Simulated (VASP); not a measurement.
# Run report: LiPdH, single-point calculation

LiPdH (P1, 3 atoms in the cell), computed with Kohn-Sham DFT of a periodic cell, PBEsol, VASP PAW PBE potentials, soft, no spin polarisation (VASP 6.6.1).

The structure derives from a Materials Project entry. It belongs to a series of runs on one base structure; here: grid = ENCUT=460 k=10x10x7 ISMEAR=1 SIGMA=0.15 PREC=Normal EDIFF=0.0001 LREAL=Auto ADDGRID=False LASPH=True; atoms moved at random by about 0.1 A.

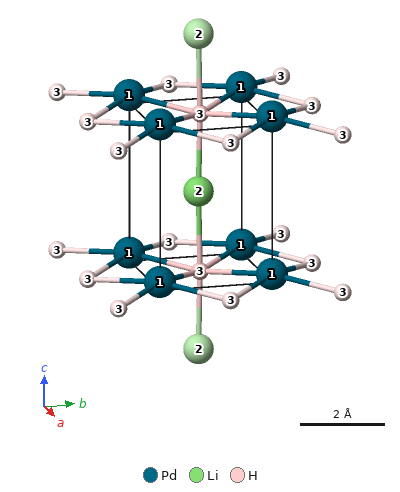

*The input geometry (ball-and-stick view of the cell of the calculation, seen slightly off an axis; neighbours outside the cell are drawn fainter; atoms are numbered from 1 in the order of the input).*

Near neighbours in the crystal (not all of them lie inside the picture): Pd has 4 H at 1.96 to 2.00 Å; Li has 2 H at 1.91 to 1.99 Å; H has 2 Li at 1.91 to 1.99 Å and 4 Pd at 1.96 to 2.00 Å.

**Key numbers**

```tsv
quantity	value
outcome	converged
space group (tolerance 0.01 Å)	P1 (1)
electrons treated	14
free energy	−12.4942 eV
Fermi energy	6.285 eV
gap on the k-point mesh	none (metallic)
pressure	−2.14 GPa
largest force (length of the vector)	0.656 eV/Å
hardware	1 thread of AMD EPYC (Zen 3), 192 GiB of memory available, shared host
wall time	53 s
peak memory	0.13 GiB
```

**Remarks**

Settings chosen away from the usual ones: grid = ENCUT=460 k=10x10x7 ISMEAR=1 SIGMA=0.15 PREC=Normal EDIFF=0.0001 LREAL=Auto ADDGRID=False LASPH=True; atoms moved at random by about 0.1 A. The settings depart from the standard set-up of this series, which can bear on the numbers.

**INCAR**
```
ADDGRID  = F            
ALGO     = Normal         # electronic algorithm
EDIFF    = 1E-4           # SCF threshold, eV
ENCUT    = 460            # plane-wave cutoff, eV
GGA      = PS             # functional
ISIF     = 2              # what is computed and relaxed
ISMEAR   = 1              # smearing method
LASPH    = T              # aspherical terms in the spheres
LCHARG   = F              # write CHGCAR
LREAL    = Auto         
LWAVE    = F              # write WAVECAR
NELM     = 100            # most SCF steps
PREC     = Normal         # precision mode
SIGMA    = 0.15           # smearing width, eV
```

**KPOINTS**
```
k-points
0
Gamma
  10 10 7
```

**POSCAR**
```
LiHPd
1.0
    2.7794667000      0.0000000000      0.0000000000
    0.0000000000      2.7794667000      0.0000000000
    0.0000000000      0.0000000000      3.9043154300
Pd Li H
1 1 1
Direct
   -0.0305620000      0.0054060000      0.0477700000
    0.4755930000      0.4851110000      0.5068050000
    0.4622930000      0.5021140000     -0.0031350000
```

Command:
```bash
cat potpaw_PBE.64/Pd/POTCAR potpaw_PBE.64/Li_sv/POTCAR potpaw_PBE.64/H_s/POTCAR > POTCAR
mpirun -np 1 vasp_std > vasp.out
```

**OSZICAR**
```
N       E                     dE             d eps       ncg     rms          rms(c)
DAV:   1     0.537176368221E+02    0.53718E+02   -0.62526E+03  7768   0.115E+03
DAV:   2    -0.927957204532E+01   -0.62997E+02   -0.59153E+02  8409   0.233E+02
DAV:   3    -0.131400611126E+02   -0.38605E+01   -0.38265E+01 14908   0.444E+01
DAV:   4    -0.131824644293E+02   -0.42403E-01   -0.42389E-01  8777   0.569E+00
DAV:   5    -0.131831191963E+02   -0.65477E-03   -0.65475E-03 10304   0.504E-01    0.820E+00
DAV:   6    -0.126207534650E+02    0.56237E+00   -0.54640E+00  8527   0.199E+01    0.327E+00
DAV:   7    -0.125090621574E+02    0.11169E+00   -0.53802E-01  8350   0.678E+00    0.173E+00
DAV:   8    -0.124949268124E+02    0.14135E-01   -0.18944E-02  8933   0.104E+00    0.402E-01
DAV:   9    -0.124942412554E+02    0.68556E-03   -0.47486E-03  9324   0.584E-01    0.907E-02
DAV:  10    -0.124941810080E+02    0.60247E-04   -0.26711E-04  8571   0.143E-01
   1 F= -.12494181E+02 E0= -.12493724E+02  d E =-.137070E-02
```

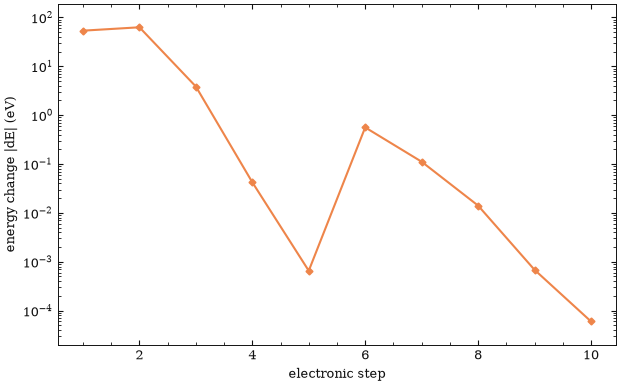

*Convergence of the self-consistent field: energy change |dE| against the electronic step.*

It takes 10 electronic steps. The density is held fixed in the first few steps, and dE rises again when its update begins.

**Parts of OUTCAR**
```
EDIFF = 1E-4
   ENCUT = 460
   GGA = PS
   ISIF = 2
   ISMEAR = 1
   LASPH = T
   LREAL = Auto
   NELM = 100
   PREC = Normal

 Found    352 irreducible k-points:

 Following reciprocal coordinates:
            Coordinates               Weight
  0.000000  0.000000  0.000000      1.000000
  0.100000  0.000000  0.000000      2.000000
  0.000000  0.100000  0.000000      2.000000
  0.200000  0.000000  0.000000      2.000000
  0.000000  0.200000  0.000000      2.000000
  0.300000  0.000000  0.000000      2.000000
   k-points           NKPTS =    352   k-points in BZ     NKDIM =    352   number of bands    NBANDS=     11
   number of dos      NEDOS =    301   number of ions     NIONS =      3
   total plane-waves  NPLWV =   5120
   dimension x,y,z NGX =    16 NGY =   16 NGZ =   20
   dimension x,y,z NGXF=    32 NGYF=   32 NGZF=   40
   ions per type =               1   1   1
   NGX,Y,Z   is equivalent  to a cutoff of   9.57,  9.57,  8.52 a.u.
   NGXF,Y,Z  is equivalent  to a cutoff of  19.14, 19.14, 17.03 a.u.
 SYSTEM =  unknown system
   PREC   = normal    normal or accurate (medium, high low for compatibility)
   ISTART =      0    job   : 0-new  1-cont  2-samecut
   ICHARG =      2    charge: 1-file 2-atom 10-const
   ISPIN  =      1    spin polarized calculation?
   LNONCOLLINEAR =      F non collinear calculations
   LSORBIT =      F    spin-orbit coupling
   LASPH  =      T    aspherical Exc in radial PAW
   ENCUT  =  460.0 eV  33.81 Ry    5.81 a.u.   4.86  4.86  6.83*2*pi/ulx,y,z
   NELM   =    100;   NELMIN=  2; NELMDL= -5     # of ELM steps
   EDIFF  = 0.1E-03   stopping-criterion for ELM
   LREAL  =      T    real-space projection
   EDIFFG = 0.1E-02   stopping-criterion for IOM
   NSW    =      0    number of steps for IOM
   IBRION =     -1    ionic relax: 0-MD 1-quasi-New 2-CG
   NFREE  =      0    steps in history (QN), initial steepest desc. (CG)
   ISIF   =      2    stress and relaxation
   ISYM   =      2    0-nonsym 1-usesym 2-fastsym
   POTIM  = 0.5000    time-step for ionic-motion
   TEBEG  =    0.0;   TEEND  =   0.0 temperature during run
   PSTRESS=    0.0 pullay stress
   NELECT =      14.0000    total number of electrons
   NUPDOWN=      -1.0000    fix difference up-down
   EMIN   =  10.00;   EMAX   =-10.00  energy-range for DOS
   EFERMI =   0.00;   METHOD = LEGACY
   ISMEAR =     1;   SIGMA  =   0.15  broadening in eV -4-tet -1-fermi 0-gaus
   EFERMI_NEDOS =   21; number of points for ismear=-14 and -15
   IALGO  =     38    algorithm
   IMIX   =      4    mixing-type and parameters
     AMIX     =   0.40;   BMIX     =  1.00
     AMIX_MAG =   1.60;   BMIX_MAG =  1.00
  volume/ion in A,a.u.               =      10.05        67.85
  Fermi-wavevector in a.u.,A,eV,Ry     =   1.267540  2.395303 21.859893  1.606657
  Thomas-Fermi vector in A             =   2.400682
   LORBIT       =      0    0 simple, 1 ext, 2 COOP (PROOUT), +10 PAW based schemes
   GGA     = PS    functional components
   LHFCALC =     F    Hartree Fock is set to
   AEXX    =    0.0000 exact exchange contribution
   IVDW    =     0    specifies the selected vdW correction
   LEPSILON=     F    determine dielectric tensor
   LRPA    =     F    only Hartree local field effects (RPA)
 non-spin polarized calculation
 Methfessel and Paxton  Order N= 1 SIGMA  =   0.15
  energy-cutoff  :      460.00
  volume of cell :       30.16
 maximum number of plane-waves:       688
   NGX =  9   NGY =  9   NGZ = 13

 number of electron      13.9999985 magnetization

 Free energy of the ion-electron system (eV)
  ---------------------------------------------------
  ext. energy  EPLUGINS =         0.00000000
  ---------------------------------------------------
  free energy    TOTEN  =       -12.49418101 eV

  energy without entropy =      -12.49281031  energy(sigma->0) =      -12.49372411

 E-fermi :   6.2848     XC(G=0): -11.0062     alpha+bet :-14.0463

 val. band max:        6.2295579600   @ k =   0.5000   0.3000   0.0000
 cond. band min:       6.3065021301   @ k =  -0.3000   0.1000  -0.4286
 fundamental gap:      0.0769441702
 Fermi energy:         6.2847919523

 k-point     1 :       0.0000    0.0000    0.0000
  band No.  band energies     occupation
      1     -38.9558      2.00000
      2      -3.0011      2.00000
      3       1.3557      2.00000
      4       1.9502      2.00000
      5       4.2103      2.00000
      6       4.2107      2.00000
      7       4.6254      2.00000
      8       7.5451     -0.00000
      9      11.8341      0.00000
     10      16.4381      0.00000
     11      16.4553      0.00000

 k-point     2 :       0.1000    0.0000    0.0000
  band No.  band energies     occupation
      1     -38.9539      2.00000
      2      -2.7841      2.00000
      3       1.4680      2.00000
      4       2.0103      2.00000
      5       3.8692      2.00000
      6       4.2289      2.00000
      7       4.4715      2.00000
      8       8.0244     -0.00000
      9      11.4637      0.00000
     10      15.4900      0.00000
     11      16.7791      0.00000

 k-point     3 :       0.0000    0.1000    0.0000
  band No.  band energies     occupation
      1     -38.9539      2.00000
      2      -2.7840      2.00000
      3       1.4679      2.00000
      4       2.0105      2.00000
      5       3.8700      2.00000
      6       4.2284      2.00000
      7       4.4714      2.00000
      8       8.0240     -0.00000
      9      11.4634      0.00000
     10      15.5026      0.00000
     11      16.7585      0.00000

 k-point     4 :       0.2000    0.0000    0.0000
  band No.  band energies     occupation
      1     -38.9488      2.00000
      2      -2.1624      2.00000
      3       1.7472      2.00000
      4       2.1736      2.00000
      5       3.2099      2.00000
      6       4.0945      2.00000
      7       4.2771      2.00000
      8       9.0427     -0.00000
      9      10.4276      0.00000
     10      14.3292      0.00000
     11      17.6461      0.00000

 k-point     5 :       0.0000    0.2000    0.0000
  band No.  band energies     occupation
      1     -38.9488      2.00000
      2      -2.1624      2.00000
      3       1.7463      2.00000
      4       2.1745      2.00000
      5       3.2112      2.00000
      6       4.0943      2.00000
      7       4.2764      2.00000
      8       9.0419     -0.00000
      9      10.4274      0.00000
     10      14.3321      0.00000
     11      17.6325      0.00000

 k-point     6 :       0.3000    0.0000    0.0000
  band No.  band energies     occupation
      1     -38.9426      2.00000
      2      -1.2226      2.00000
      3       1.9763      2.00000
      4       2.3856      2.00000
      5       2.6371      2.00000
      6       3.6718      2.00000
      7       4.3368      2.00000
      8       8.6694     -0.00000
      9      10.7899      0.00000
     10      13.5845      0.00000
     11      17.5171      0.00000

 [... further k-points ...]

------------------------ aborting loop because EDIFF is reached ----------------------------------------

  FORCE on cell =-STRESS in cart. coord.  units (eV):
  Direction    XX          YY          ZZ          XY          YZ          ZX
  --------------------------------------------------------------------------------------
  -------------------------------------------------------------------------------------
  Total       -0.6124328     -0.6120503      0.0182905     -0.0009393      0.0616150     -0.0252194
  in kB      -32.5312799    -32.5109627      0.9715596     -0.0498918      3.2728753     -1.3396093
  external PRESSURE =     -21.3568943 kB  Pullay stress =       0.0000000 kB

 VOLUME and BASIS-vectors are now :
 -----------------------------------------------------------------------------
  energy-cutoff  :      460.00
  volume of cell :       30.16
      direct lattice vectors                 reciprocal lattice vectors
     2.779466700  0.000000000  0.000000000     0.359781249  0.000000000  0.000000000
     0.000000000  2.779466700  0.000000000     0.000000000  0.359781249  0.000000000
     0.000000000  0.000000000  3.904315430     0.000000000  0.000000000  0.256126847

 POSITION                                       TOTAL-FORCE (eV/Angst)
 -----------------------------------------------------------------------------------
      2.69452      0.01503      0.18651         0.012251     -0.085931     -0.650693
      1.32189      1.34835      1.97873        -0.024269      0.080500      0.261734
      1.28493      1.39561      3.89208         0.012018      0.005431      0.388959
 -----------------------------------------------------------------------------------
    total drift:                               -0.001469      0.006311     -0.000989

  FREE ENERGIE OF THE ION-ELECTRON SYSTEM (eV)
  ---------------------------------------------------
  free  energy   TOTEN  =       -12.4941810080 eV

  energy  without entropy=      -12.4928103084  energy(sigma->0) =      -12.49372411
```

**CONTCAR**
```
LiHPd
   1.00000000000000
     2.7794667000000000    0.0000000000000000    0.0000000000000000
     0.0000000000000000    2.7794667000000000    0.0000000000000000
     0.0000000000000000    0.0000000000000000    3.9043154300000000
  Pd              Li              H
     1     1     1
Direct
     0.9694379999999967    0.0054060000000007    0.0477699999999999
     0.4755930000000035    0.4851110000000034    0.5068049999999999
     0.4622930000000025    0.5021139999999988    0.9968649999999997

  0.00000000E+00  0.00000000E+00  0.00000000E+00
  0.00000000E+00  0.00000000E+00  0.00000000E+00
  0.00000000E+00  0.00000000E+00  0.00000000E+00
```
